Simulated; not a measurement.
# AlSiH3 (triplet): PBE, r2SCAN, PBE0, B3LYP, wB97M-V, B2PLYP over vertical spin and charge gaps, cc-pVTZ, part 2 of 3

Gaussian basis; cc-pVTZ, all electrons in the functionals, frozen cores in the correlation of double hybrids and RPA. The steps go on from the part before.

**15. PBE0, charge 1, doublet**

The input, in.yaml:

```yaml
crystal:
  periodic: [false, false, false]
  atoms:
    - {symbol: Si, position_ang: [0.000000, -0.088069, 1.200716]}
    - {symbol: Al, position_ang: [0.000000, 0.045214, -1.184371]}
    - {symbol: H, position_ang: [0.000000, 1.090439, 2.125646]}
    - {symbol: H, position_ang: [0.000000, 1.468638, -1.885604]}
    - {symbol: H, position_ang: [0.000000, -1.315430, -1.992670]}
basis:
  gaussian: {orbitals: cc-pVTZ}
total_charge: 1
magnetization: {spin_polarized: true, initial_magnetization: 1}
hamiltonian: {xc: {name: PBE0}}
output: {orbitals: {seedname: orbitals}}
```

Launch:

```
> dft run in.yaml --threads 2 --pin off --events-out ev --progress --plain --max-ram 16896MiB --backend cuda --devices 0, --max-vram 18GiB
```

The program printed (excerpt; [...] marks lines left out):

```text
Functional definition: PBE0
  name "PBE0"
  cite "Adamo & Barone, J. Chem. Phys. 110, 6158 (1999) doi:10.1063/1.478522"
  cite "Perdew, Burke & Ernzerhof, Phys. Rev. Lett. 77, 3865 (1996) doi:10.1103/PhysRevLett.77.3865"
  parent pbe
[...]
749 factors; their error is unknown
[...]
mean field -14506.46411028 eV, -533.1027232184 hartree, gradient 1.2e-5 eV, S^2 0.756075; 1 other end points of the search recorded, 0 dependent functions left out
reference -14506.46414353 eV, -533.1027244401 hartree; 15, 14 occupied and 95, 96 virtual orbitals, 749 factors
Total energy: -14506.46414353 eV, -533.1027244401 hartree
```

It took 1.4 s on 1 × H100 (card shared with other runs) with 2 threads of AMD EPYC 7R13, shared host; peak host memory 0.81 GiB.

From the report: ⟨S²⟩ of the determinant 0.756 (pure doublet: 0.75).

From charge 0, triplet: +8.252 eV.

**16. PBE0, charge 1, quartet**

in.yaml: that of step 15 with these lines changed.

```diff
@@ -11,3 +11,3 @@
 total_charge: 1
-magnetization: {spin_polarized: true, initial_magnetization: 1}
+magnetization: {spin_polarized: true, initial_magnetization: 3}
 hamiltonian: {xc: {name: PBE0}}
```

The command is unchanged.

The program printed (excerpt; [...] marks lines left out):

```text
Functional definition: PBE0
  name "PBE0"
  cite "Adamo & Barone, J. Chem. Phys. 110, 6158 (1999) doi:10.1063/1.478522"
  cite "Perdew, Burke & Ernzerhof, Phys. Rev. Lett. 77, 3865 (1996) doi:10.1103/PhysRevLett.77.3865"
  parent pbe
[...]
749 factors; their error is unknown
[...]
mean field -14504.37563460 eV, -533.0259731525 hartree, gradient 2.3e-5 eV, S^2 3.758244; 2 other end points of the search recorded, 0 dependent functions left out
reference -14504.37566814 eV, -533.0259743851 hartree; 16, 13 occupied and 94, 97 virtual orbitals, 749 factors
Total energy: -14504.37566814 eV, -533.0259743851 hartree
```

Wall time 4.1 s (1 × H100 (card shared with other runs) with 2 threads of AMD EPYC 7R13, shared host); peak host memory 0.81 GiB.

From the report: ⟨S²⟩ of the determinant 3.758 (pure quartet: 3.75).

From charge 0, triplet: +10.341 eV.

The fields below are evaluated on a grid from the run's orbitals.

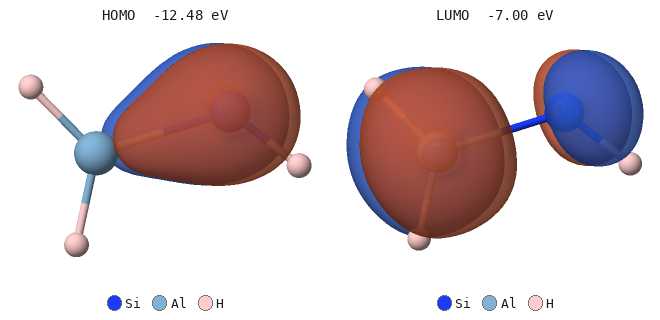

PBE0/cc-pVTZ orbitals (alpha spin) near the gap, drawn at the value that encloses 70 % of each; the two colours are the two signs.

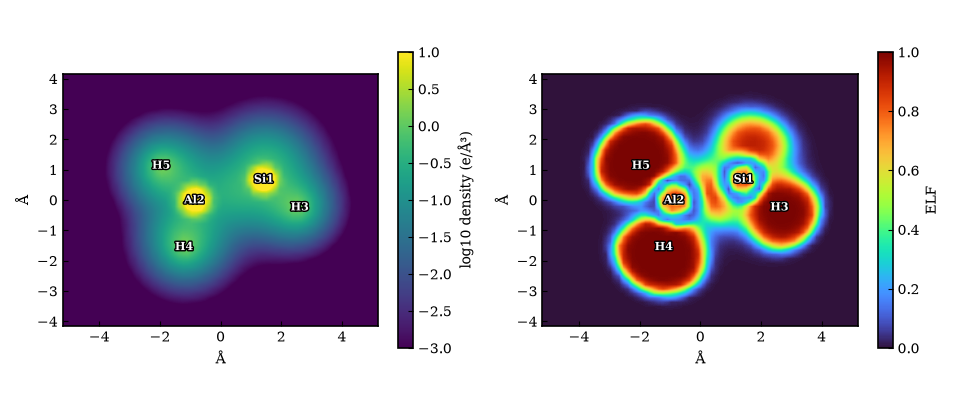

Density (left) and ELF (right) in a plane through or near 5 of the atoms.

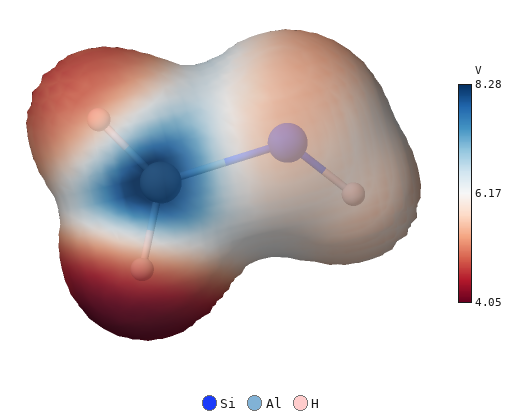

Electrostatic potential on the surface of density 0.002 e/bohr³; red is low, blue high. It runs from 4.05 to 8.28 V.

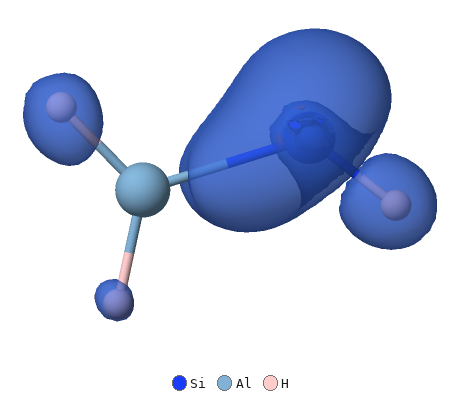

Spin density at ±0.07 e/Å³ (alpha excess blue, beta excess red).

**17. B3LYP, charge 0, triplet**

in.yaml: that of step 16 with these lines changed.

```diff
@@ -10,5 +10,3 @@
   gaussian: {orbitals: cc-pVTZ}
-total_charge: 1
-magnetization: {spin_polarized: true, initial_magnetization: 3}
-hamiltonian: {xc: {name: PBE0}}
-output: {orbitals: {seedname: orbitals}}
+magnetization: {spin_polarized: true, initial_magnetization: 2}
+hamiltonian: {xc: {name: B3LYP}}
```

The command is unchanged.

The program printed (excerpt; [...] marks lines left out):

```text
Functional definition: B3LYP
  name "B3LYP"
  cite "Stephens, Devlin, Chabalowski & Frisch, J. Phys. Chem. 98, 11623 (1994) doi:10.1021/j100096a001"
  cite "Becke, Phys. Rev. A 38, 3098 (1988) doi:10.1103/PhysRevA.38.3098"
  cite "Lee, Yang & Parr, Phys. Rev. B 37, 785 (1988) doi:10.1103/PhysRevB.37.785"
  cite "Vosko, Wilk & Nusair, Can. J. Phys. 58, 1200 (1980) doi:10.1139/p80-159"
[...]
749 factors; their error is unknown
[...]
mean field -14522.43265213 eV, -533.6895563073 hartree, gradient 8.7e-5 eV, S^2 2.004852; 0 other end points of the search recorded, 0 dependent functions left out
reference -14522.43289873 eV, -533.6895653699 hartree; 16, 14 occupied and 94, 96 virtual orbitals, 749 factors
Total energy: -14522.43289873 eV, -533.6895653699 hartree
```

Run time: 2.7 s. Hardware: 1 × H100 (card shared with other runs) with 2 threads of AMD EPYC 7R13, shared host; peak host memory 0.81 GiB.

From the report: ⟨S²⟩ of the determinant 2.005 (pure triplet: 2.00).

**18. B3LYP, charge 0, singlet**

in.yaml: that of step 17 with these lines changed.

```diff
@@ -10,3 +10,3 @@
   gaussian: {orbitals: cc-pVTZ}
-magnetization: {spin_polarized: true, initial_magnetization: 2}
+magnetization: {spin_polarized: true, initial_magnetization: 0}
 hamiltonian: {xc: {name: B3LYP}}
```

Launch:

```
> dft run in.yaml --threads 1 --pin off --events-out ev --progress --plain --max-ram 2816MiB --backend cpu
```

The program printed (excerpt; [...] marks lines left out):

```text
Functional definition: B3LYP
  name "B3LYP"
  cite "Stephens, Devlin, Chabalowski & Frisch, J. Phys. Chem. 98, 11623 (1994) doi:10.1021/j100096a001"
  cite "Becke, Phys. Rev. A 38, 3098 (1988) doi:10.1103/PhysRevA.38.3098"
  cite "Lee, Yang & Parr, Phys. Rev. B 37, 785 (1988) doi:10.1103/PhysRevB.37.785"
  cite "Vosko, Wilk & Nusair, Can. J. Phys. 58, 1200 (1980) doi:10.1139/p80-159"
[...]
749 factors; their error is unknown
[...]
mean field -14522.27308680 eV, -533.6836923896 hartree, gradient 6.7e-6 eV, S^2 0.958282; 9 other end points of the search recorded, 0 dependent functions left out
reference -14522.27333314 eV, -533.6837014424 hartree; 15, 15 occupied and 95, 95 virtual orbitals, 749 factors
Total energy: -14522.27333314 eV, -533.6837014424 hartree
```

It took 19 s on 1 thread of AMD EPYC 7R13, shared host; peak memory 0.33 GiB.

From the report: ⟨S²⟩ of the determinant 0.958 (pure singlet: 0.00). The determinant is far from a pure spin state, so its energy mixes those of several spin states (harmless only where they are near-degenerate, as at dissociation).

From charge 0, triplet: +0.160 eV.

**19. B3LYP, charge 0, quintet**

in.yaml: that of step 18 with these lines changed.

```diff
@@ -10,3 +10,3 @@
   gaussian: {orbitals: cc-pVTZ}
-magnetization: {spin_polarized: true, initial_magnetization: 0}
+magnetization: {spin_polarized: true, initial_magnetization: 4}
 hamiltonian: {xc: {name: B3LYP}}
```

Launch:

```
> dft run in.yaml --threads 2 --pin off --events-out ev --progress --plain --max-ram 16896MiB --backend cuda --devices 0, --max-vram 18GiB
```

The program printed (excerpt; [...] marks lines left out):

```text
Functional definition: B3LYP
  name "B3LYP"
  cite "Stephens, Devlin, Chabalowski & Frisch, J. Phys. Chem. 98, 11623 (1994) doi:10.1021/j100096a001"
  cite "Becke, Phys. Rev. A 38, 3098 (1988) doi:10.1103/PhysRevA.38.3098"
  cite "Lee, Yang & Parr, Phys. Rev. B 37, 785 (1988) doi:10.1103/PhysRevB.37.785"
  cite "Vosko, Wilk & Nusair, Can. J. Phys. 58, 1200 (1980) doi:10.1139/p80-159"
[...]
749 factors; their error is unknown
[...]
mean field -14517.21338839 eV, -533.4977519028 hartree, gradient 7.1e-6 eV, S^2 6.011287; 4 other end points of the search recorded, 0 dependent functions left out
reference -14517.21364005 eV, -533.4977611509 hartree; 17, 13 occupied and 93, 97 virtual orbitals, 749 factors
Total energy: -14517.21364005 eV, -533.4977611509 hartree
```

Run time: 3.9 s. Hardware: 1 × H100 (card shared with other runs) with 2 threads of AMD EPYC 7R13, shared host; peak host memory 0.82 GiB.

From the report: ⟨S²⟩ of the determinant 6.011 (pure quintet: 6.00).

From charge 0, triplet: +5.219 eV.

**20. B3LYP, charge 1, doublet**

in.yaml: that of step 19 with these lines changed.

```diff
@@ -10,3 +10,4 @@
   gaussian: {orbitals: cc-pVTZ}
-magnetization: {spin_polarized: true, initial_magnetization: 4}
+total_charge: 1
+magnetization: {spin_polarized: true, initial_magnetization: 1}
 hamiltonian: {xc: {name: B3LYP}}
```

Same command.

The program printed (excerpt; [...] marks lines left out):

```text
Functional definition: B3LYP
  name "B3LYP"
  cite "Stephens, Devlin, Chabalowski & Frisch, J. Phys. Chem. 98, 11623 (1994) doi:10.1021/j100096a001"
  cite "Becke, Phys. Rev. A 38, 3098 (1988) doi:10.1103/PhysRevA.38.3098"
  cite "Lee, Yang & Parr, Phys. Rev. B 37, 785 (1988) doi:10.1103/PhysRevB.37.785"
  cite "Vosko, Wilk & Nusair, Can. J. Phys. 58, 1200 (1980) doi:10.1139/p80-159"
[...]
749 factors; their error is unknown
[...]
mean field -14514.31317108 eV, -533.3911708825 hartree, gradient 1.1e-5 eV, S^2 0.754732; 1 other end points of the search recorded, 0 dependent functions left out
reference -14514.31342558 eV, -533.3911802350 hartree; 15, 14 occupied and 95, 96 virtual orbitals, 749 factors
Total energy: -14514.31342558 eV, -533.3911802350 hartree
```

It took 1.4 s on 1 × H100 (card shared with other runs) with 2 threads of AMD EPYC 7R13, shared host; peak host memory 0.81 GiB.

From the report: ⟨S²⟩ of the determinant 0.755 (pure doublet: 0.75).

From charge 0, triplet: +8.119 eV.

**21. B3LYP, charge 1, quartet**

in.yaml: that of step 20 with these lines changed.

```diff
@@ -11,3 +11,3 @@
 total_charge: 1
-magnetization: {spin_polarized: true, initial_magnetization: 1}
+magnetization: {spin_polarized: true, initial_magnetization: 3}
 hamiltonian: {xc: {name: B3LYP}}
```

The command is unchanged.

The program printed (excerpt; [...] marks lines left out):

```text
Functional definition: B3LYP
  name "B3LYP"
  cite "Stephens, Devlin, Chabalowski & Frisch, J. Phys. Chem. 98, 11623 (1994) doi:10.1021/j100096a001"
  cite "Becke, Phys. Rev. A 38, 3098 (1988) doi:10.1103/PhysRevA.38.3098"
  cite "Lee, Yang & Parr, Phys. Rev. B 37, 785 (1988) doi:10.1103/PhysRevB.37.785"
  cite "Vosko, Wilk & Nusair, Can. J. Phys. 58, 1200 (1980) doi:10.1139/p80-159"
[...]
749 factors; their error is unknown
[...]
mean field -14512.03183923 eV, -533.3073334832 hartree, gradient 1.9e-5 eV, S^2 3.758375; 3 other end points of the search recorded, 0 dependent functions left out
reference -14512.03208364 eV, -533.3073424650 hartree; 16, 13 occupied and 94, 97 virtual orbitals, 749 factors
Total energy: -14512.03208364 eV, -533.3073424650 hartree
```

Run time: 4.8 s. Hardware: 1 × H100 (card shared with other runs) with 2 threads of AMD EPYC 7R13, shared host; peak host memory 0.82 GiB.

From the report: ⟨S²⟩ of the determinant 3.758 (pure quartet: 3.75).

From charge 0, triplet: +10.401 eV.

**22. wB97M-V, charge 0, triplet**

in.yaml: that of step 21 with these lines changed.

```diff
@@ -10,4 +10,4 @@
   gaussian: {orbitals: cc-pVTZ}
-total_charge: 1
-magnetization: {spin_polarized: true, initial_magnetization: 3}
-hamiltonian: {xc: {name: B3LYP}}
+magnetization: {spin_polarized: true, initial_magnetization: 2}
+hamiltonian: {xc: {name: wB97M-V}}
+output: {forces: true, orbitals: {seedname: orbitals}}
```

Launched as before.

The program printed:

```text
Functional definition: wB97M-V
  name "wB97M-V"
  cite "Mardirossian & Head-Gordon, J. Chem. Phys. 144, 214110 (2016) doi:10.1063/1.4952647"
  cite "Becke, J. Chem. Phys. 107, 8554 (1997) doi:10.1063/1.475007"
  cite "Vydrov & Van Voorhis, J. Chem. Phys. 133, 244103 (2010) doi:10.1063/1.3521275"
  # Of w^i u^j: cxij and so on, Table III.
  parameter omega = 0.3/bohr
  parameter cx = 0.15
  parameter cx01 = 1.007
  parameter cx10 = 0.259
  parameter css00 = 0.443
  parameter css04 = -1.437
  parameter css10 = -4.535
  parameter css20 = -3.390
  parameter css43 = 4.278
  parameter cos00 = 1.000
  parameter cos10 = 1.358
  parameter cos20 = 2.924
  parameter cos21 = -8.812
  parameter cos60 = -1.390
  parameter cos61 = 9.142
  parameter b = 6.0
  parameter c = 0.01
  gx(w, u) = 1 - cx + cx01*u + cx10*w
  gss(w, u) = css00 + css04*u^4 + css10*w + css20*w^2 + css43*w^4*u^3
  gos(w, u) = cos00 + cos10*w + (cos20 + cos21*u)*w^2 + (cos60 + cos61*u)*w^6
  exchange = spin_sum(e_x_unif_sr(omega)*gx(b97_w, b97_u_x)) + cx*exact_x_sr(omega) + exact_x_lr(omega)
  correlation = spin_sum(e_c_pw_mod_same_spin*gss(b97_w, b97_u_same))
      + integral(e_c_pw_mod_opposite_spin*gos(b97_w_opposite, b97_u_opposite)) + vv10(b, c)
737 factors; their error is unknown
178 factors; integrals over basis functions are off by at most 2.3e-5 eV
mean field evaluation 1: about -14519.2271 eV, gradient 6.6e0 eV
mean field evaluation 2: about -14519.6345 eV, gradient 1.8e0 eV
mean field evaluation 4: about -14519.6891 eV, gradient 2.7e-1 eV
mean field evaluation 8: about -14519.7145 eV, gradient 1.1e-1 eV
mean field evaluation 16: about -14519.7147 eV, gradient 1.1e-4 eV
mean field -14519.71468280 eV, -533.5896727769 hartree, gradient 4.5e-5 eV, S^2 2.002672; 0 other end points of the search recorded, 0 dependent functions left out
the calculation of the forces begins
reference -14519.71473005 eV, -533.5896745130 hartree; 16, 14 occupied and 94, 96 virtual orbitals, 737 factors
Total energy: -14519.71473005 eV, -533.5896745130 hartree
Atom 0 at     0.000000    -0.088069     1.200716 Å, force    -0.000000     0.070298     0.043771 eV/Å
Atom 1 at     0.000000     0.045214    -1.184371 Å, force    -0.000000     0.008885    -0.102199 eV/Å
Atom 2 at     0.000000     1.090439     2.125646 Å, force     0.000000    -0.075921    -0.064673 eV/Å
Atom 3 at     0.000000     1.468638    -1.885604 Å, force     0.000000    -0.105959     0.053371 eV/Å
Atom 4 at     0.000000    -1.315430    -1.992670 Å, force    -0.000000     0.102698     0.069730 eV/Å
Dipole moment:    -0.000000    -0.013451     0.025791 e Å
```

Wall time 6 s (1 × H100 (card shared with other runs) with 2 threads of AMD EPYC 7R13, shared host); peak host memory 0.9 GiB.

From the report: ⟨S²⟩ of the determinant 2.003 (pure triplet: 2.00).

**23. wB97M-V, charge 0, singlet**

in.yaml: that of step 22 with these lines changed.

```diff
@@ -10,4 +10,4 @@
   gaussian: {orbitals: cc-pVTZ}
-magnetization: {spin_polarized: true, initial_magnetization: 2}
+magnetization: {spin_polarized: true, initial_magnetization: 0}
 hamiltonian: {xc: {name: wB97M-V}}
-output: {forces: true, orbitals: {seedname: orbitals}}
+output: {orbitals: {seedname: orbitals}}
```

Launch:

```
> dft run in.yaml --threads 1 --pin off --events-out ev --progress --plain --max-ram 2816MiB --backend cpu
```

The program printed (excerpt; [...] marks lines left out):

```text
Functional definition: wB97M-V
  name "wB97M-V"
  cite "Mardirossian & Head-Gordon, J. Chem. Phys. 144, 214110 (2016) doi:10.1063/1.4952647"
  cite "Becke, J. Chem. Phys. 107, 8554 (1997) doi:10.1063/1.475007"
  cite "Vydrov & Van Voorhis, J. Chem. Phys. 133, 244103 (2010) doi:10.1063/1.3521275"
  # Of w^i u^j: cxij and so on, Table III.
[...]
  gx(w, u) = 1 - cx + cx01*u + cx10*w
[...]
      + integral(e_c_pw_mod_opposite_spin*gos(b97_w_opposite, b97_u_opposite)) + vv10(b, c)
737 factors; their error is unknown
178 factors; integrals over basis functions are off by at most 2.3e-5 eV
[...]
mean field -14519.45516212 eV, -533.5801355676 hartree, gradient 1.5e-6 eV, S^2 0.884631; 6 other end points of the search recorded, 0 dependent functions left out
reference -14519.45520983 eV, -533.5801373209 hartree; 15, 15 occupied and 95, 95 virtual orbitals, 737 factors
Total energy: -14519.45520983 eV, -533.5801373209 hartree
```

Run time: 40 s. Hardware: 1 thread of AMD EPYC 7R13, shared host; peak memory 0.44 GiB.

From the report: ⟨S²⟩ of the determinant 0.885 (pure singlet: 0.00). The determinant is far from a pure spin state, so its energy mixes those of several spin states (harmless only where they are near-degenerate, as at dissociation).

From charge 0, triplet: +0.260 eV.

**24. wB97M-V, charge 0, quintet**

in.yaml: that of step 23 with these lines changed.

```diff
@@ -10,4 +10,4 @@
   gaussian: {orbitals: cc-pVTZ}
-magnetization: {spin_polarized: true, initial_magnetization: 0}
+magnetization: {spin_polarized: true, initial_magnetization: 4}
 hamiltonian: {xc: {name: wB97M-V}}
-output: {orbitals: {seedname: orbitals}}
+output: {forces: true, orbitals: {seedname: orbitals}}
```

Launch:

```
> dft run in.yaml --threads 2 --pin off --events-out ev --progress --plain --max-ram 16896MiB --backend cuda --devices 0, --max-vram 18GiB
```

The program printed:

```text
Functional definition: wB97M-V
  name "wB97M-V"
  cite "Mardirossian & Head-Gordon, J. Chem. Phys. 144, 214110 (2016) doi:10.1063/1.4952647"
  cite "Becke, J. Chem. Phys. 107, 8554 (1997) doi:10.1063/1.475007"
  cite "Vydrov & Van Voorhis, J. Chem. Phys. 133, 244103 (2010) doi:10.1063/1.3521275"
  # Of w^i u^j: cxij and so on, Table III.
  parameter omega = 0.3/bohr
  parameter cx = 0.15
  parameter cx01 = 1.007
  parameter cx10 = 0.259
  parameter css00 = 0.443
  parameter css04 = -1.437
  parameter css10 = -4.535
  parameter css20 = -3.390
  parameter css43 = 4.278
  parameter cos00 = 1.000
  parameter cos10 = 1.358
  parameter cos20 = 2.924
  parameter cos21 = -8.812
  parameter cos60 = -1.390
  parameter cos61 = 9.142
  parameter b = 6.0
  parameter c = 0.01
  gx(w, u) = 1 - cx + cx01*u + cx10*w
  gss(w, u) = css00 + css04*u^4 + css10*w + css20*w^2 + css43*w^4*u^3
  gos(w, u) = cos00 + cos10*w + (cos20 + cos21*u)*w^2 + (cos60 + cos61*u)*w^6
  exchange = spin_sum(e_x_unif_sr(omega)*gx(b97_w, b97_u_x)) + cx*exact_x_sr(omega) + exact_x_lr(omega)
  correlation = spin_sum(e_c_pw_mod_same_spin*gss(b97_w, b97_u_same))
      + integral(e_c_pw_mod_opposite_spin*gos(b97_w_opposite, b97_u_opposite)) + vv10(b, c)
737 factors; their error is unknown
178 factors; integrals over basis functions are off by at most 2.3e-5 eV
mean field evaluation 1: about -14513.3522 eV, gradient 8.1e0 eV
mean field evaluation 2: about -14514.0520 eV, gradient 3.4e0 eV
mean field evaluation 4: about -14514.1921 eV, gradient 4.2e-1 eV
mean field evaluation 8: about -14514.2217 eV, gradient 1.1e-1 eV
mean field evaluation 16: about -14514.2229 eV, gradient 4.4e-3 eV
mean field evaluation 32: about -14513.6556 eV, gradient 5.7e0 eV
mean field -14514.22288621 eV, -533.3878529747 hartree, gradient 1.9e-5 eV, S^2 6.006094; 3 other end points of the search recorded, 0 dependent functions left out
the calculation of the forces begins
reference -14514.22293036 eV, -533.3878545971 hartree; 17, 13 occupied and 93, 97 virtual orbitals, 737 factors
Total energy: -14514.22293036 eV, -533.3878545971 hartree
Atom 0 at     0.000000    -0.088069     1.200716 Å, force    -0.000000    -0.993728     1.934424 eV/Å
Atom 1 at     0.000000     0.045214    -1.184371 Å, force    -0.000000     1.445838    -2.516487 eV/Å
Atom 2 at     0.000000     1.090439     2.125646 Å, force     0.000000     0.293850    -0.311675 eV/Å
Atom 3 at     0.000000     1.468638    -1.885604 Å, force     0.000000    -0.024091     0.360103 eV/Å
Atom 4 at     0.000000    -1.315430    -1.992670 Å, force     0.000000    -0.721869     0.533634 eV/Å
Dipole moment:    -0.000000    -0.083655     0.622190 e Å
```

Run time: 3.9 s. Hardware: 1 × H100 (card shared with other runs) with 2 threads of AMD EPYC 7R13, shared host; peak host memory 0.92 GiB.

From the report: ⟨S²⟩ of the determinant 6.006 (pure quintet: 6.00).

From charge 0, triplet: +5.492 eV.

**25. wB97M-V, charge 1, doublet**

in.yaml: that of step 24 with these lines changed.

```diff
@@ -10,4 +10,5 @@
   gaussian: {orbitals: cc-pVTZ}
-magnetization: {spin_polarized: true, initial_magnetization: 4}
+total_charge: 1
+magnetization: {spin_polarized: true, initial_magnetization: 1}
 hamiltonian: {xc: {name: wB97M-V}}
-output: {forces: true, orbitals: {seedname: orbitals}}
+output: {orbitals: {seedname: orbitals}}
```

The command is unchanged.

The program printed (excerpt; [...] marks lines left out):

```text
Functional definition: wB97M-V
  name "wB97M-V"
  cite "Mardirossian & Head-Gordon, J. Chem. Phys. 144, 214110 (2016) doi:10.1063/1.4952647"
  cite "Becke, J. Chem. Phys. 107, 8554 (1997) doi:10.1063/1.475007"
  cite "Vydrov & Van Voorhis, J. Chem. Phys. 133, 244103 (2010) doi:10.1063/1.3521275"
  # Of w^i u^j: cxij and so on, Table III.
[...]
  gx(w, u) = 1 - cx + cx01*u + cx10*w
[...]
      + integral(e_c_pw_mod_opposite_spin*gos(b97_w_opposite, b97_u_opposite)) + vv10(b, c)
737 factors; their error is unknown
178 factors; integrals over basis functions are off by at most 2.3e-5 eV
[...]
mean field -14511.73002084 eV, -533.2962418621 hartree, gradient 2.5e-5 eV, S^2 0.752577; 1 other end points of the search recorded, 0 dependent functions left out
reference -14511.73007169 eV, -533.2962437308 hartree; 15, 14 occupied and 95, 96 virtual orbitals, 737 factors
Total energy: -14511.73007169 eV, -533.2962437308 hartree
```

Wall time 4.7 s (1 × H100 (card shared with other runs) with 2 threads of AMD EPYC 7R13, shared host); peak host memory 0.92 GiB.

From the report: ⟨S²⟩ of the determinant 0.753 (pure doublet: 0.75).

From charge 0, triplet: +7.985 eV.

**26. wB97M-V, charge 1, quartet**

in.yaml: that of step 25 with these lines changed.

```diff
@@ -11,3 +11,3 @@
 total_charge: 1
-magnetization: {spin_polarized: true, initial_magnetization: 1}
+magnetization: {spin_polarized: true, initial_magnetization: 3}
 hamiltonian: {xc: {name: wB97M-V}}
```

Launched as before.

The program printed (excerpt; [...] marks lines left out):

```text
Functional definition: wB97M-V
  name "wB97M-V"
  cite "Mardirossian & Head-Gordon, J. Chem. Phys. 144, 214110 (2016) doi:10.1063/1.4952647"
  cite "Becke, J. Chem. Phys. 107, 8554 (1997) doi:10.1063/1.475007"
  cite "Vydrov & Van Voorhis, J. Chem. Phys. 133, 244103 (2010) doi:10.1063/1.3521275"
  # Of w^i u^j: cxij and so on, Table III.
[...]
  gx(w, u) = 1 - cx + cx01*u + cx10*w
[...]
      + integral(e_c_pw_mod_opposite_spin*gos(b97_w_opposite, b97_u_opposite)) + vv10(b, c)
737 factors; their error is unknown
178 factors; integrals over basis functions are off by at most 2.3e-5 eV
[...]
mean field -14509.23677076 eV, -533.2046166115 hartree, gradient 8.2e-6 eV, S^2 3.755956; 2 other end points of the search recorded, 0 dependent functions left out
reference -14509.23681905 eV, -533.2046183860 hartree; 16, 13 occupied and 94, 97 virtual orbitals, 737 factors
Total energy: -14509.23681905 eV, -533.2046183860 hartree
```

Run time: 12 s. Hardware: 1 × H100 (card shared with other runs) with 2 threads of AMD EPYC 7R13, shared host; peak host memory 0.9 GiB.

From the report: ⟨S²⟩ of the determinant 3.756 (pure quartet: 3.75).

From charge 0, triplet: +10.478 eV.

(Part 2 of 3 ends here.)
